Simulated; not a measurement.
# Single-point calculation of AlBH₃OF

System: AlBH₃OF.
Method: RKS PBE-D4/def2-TZVPP.

The geometry comes from this level: PBE0-D4/def2-TZVP.

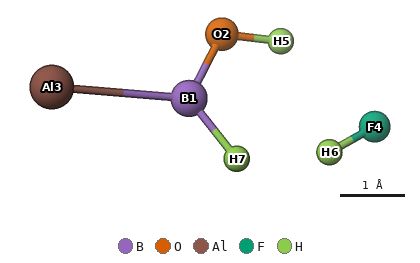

Figure 1. The input geometry (ball-and-stick view, seen at a tilt; atoms are numbered from 1 in the order of the input). Sticks mark near contacts. Bond lengths as drawn: Al–B 2.26 Å, B–H 1.24 Å, B–O 1.35 Å, F–H 0.94 Å and H–O 0.97 Å.

Input file
```yaml
crystal:
  periodic: [false, false, false]
  atoms:
    - {symbol: B, position_ang: [0.124239, -0.674050, -0.574822]}
    - {symbol: O, position_ang: [-0.070365, -0.923502, 0.737629]}
    - {symbol: Al, position_ang: [0.407432, -2.456712, -1.936089]}
    - {symbol: F, position_ang: [-0.235558, 1.866192, 1.077658]}
    - {symbol: H, position_ang: [-0.187956, -0.136745, 1.290202]}
    - {symbol: H, position_ang: [-0.086521, 1.574572, 0.197526]}
    - {symbol: H, position_ang: [0.132597, 0.513284, -0.932349]}
basis:
  gaussian: {orbitals: def2-TZVPP}
hamiltonian: {xc: pbe, dispersion: d4}
```

Machine: 2 threads of Arm Neoverse V1, 23 GiB of memory available, shared host.

Launched with:
```bash
dft run in.yaml --threads 2 --pin off --events-out ev --progress --plain --max-ram 4352MiB
```

What the program printed
```
Functional definition: PBE
  name "PBE"
  cite "Perdew, Burke & Ernzerhof, Phys. Rev. Lett. 77, 3865 (1996) doi:10.1103/PhysRevLett.77.3865"
  parent pbe
  parameter kappa = 0.804
  parameter beta = 0.06672455060314922
  exchange = pbe_x(kappa = kappa, mu = beta*pi^2/3)
  correlation = pbe_c(beta = beta)
922 factors; their error is unknown
mean field evaluation 1: about -12070.8577 eV, gradient 6.5e1 eV
mean field evaluation 2: about -11938.4431 eV, gradient 2.0e2 eV
mean field evaluation 4: about -12077.4642 eV, gradient 2.4e1 eV
mean field evaluation 8: about -12078.3451 eV, gradient 2.6e-1 eV
mean field evaluation 16: about -12078.3356 eV, gradient 1.1e-4 eV
mean field -12078.33563103 eV, -443.8706474504 hartree, gradient 4.5e-5 eV, S^2 0.000000; 0 other end points of the search recorded, 0 dependent functions left out
reference -12078.33566568 eV, -443.8706487240 hartree; 19, 19 occupied and 158, 158 virtual orbitals, 922 factors
Total energy: -12078.44802783 eV, -443.8747779566 hartree
```

Key numbers

```csv
quantity,value
outcome,converged
total energy,−12078.4480 eV
mean-field energy,−12078.3357 eV
dispersion energy,−0.1124 eV
SCF solution under orbital rotations,stable
wall time,1.8 s (CPU time 3.2 s)
peak memory,0.17 GiB
```
